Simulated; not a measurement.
# ZrSe₂: electron bands

ZrSe₂ in the trigonal space group P3̄m1, with a = 3.798 Å and c = 6.192 Å. The plot shows bands computed with PBEsol and spin–orbit coupling (a plane-wave cutoff of 420 eV and 12 × 12 × 6 k-points). Zero is the top of the valence band.

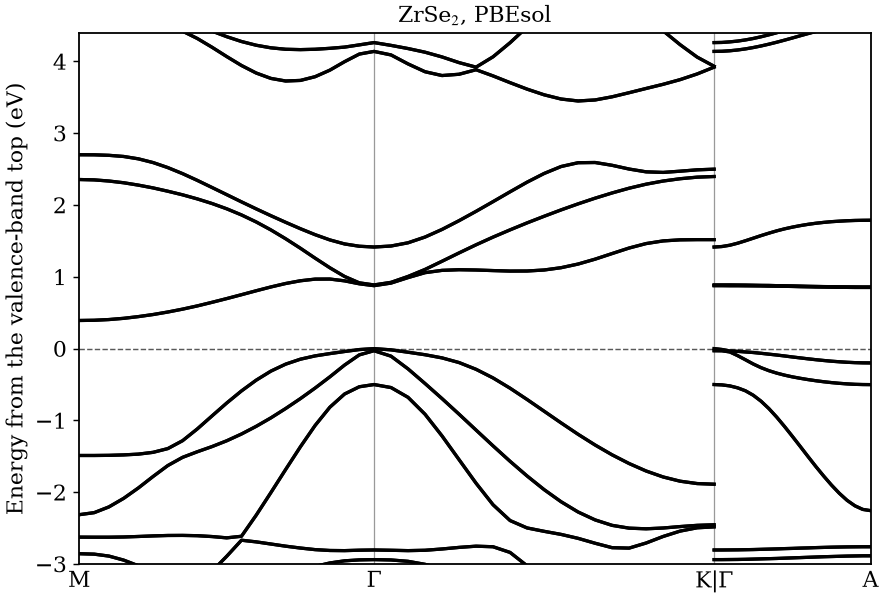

## Read from the plot

1. Where on the path is the highest filled state?
2. Where does the lowest empty state lie?
3. Is the gap on this path direct, and how large is it?

## Answers

1. At Γ.
2. At M.
3. Indirect, 0.39 eV; the smallest vertical gap is 0.88 eV.

Gaps from PBEsol tend to fall short of measured ones, often by a third or more.

The run (SCF and bands, PBEsol, spin-orbit, ZrSe2, 3 atoms, k-mesh 12×12×6, cutoff 420 eV) took 40 s on 4 threads of Arm Neoverse V2, shared host.
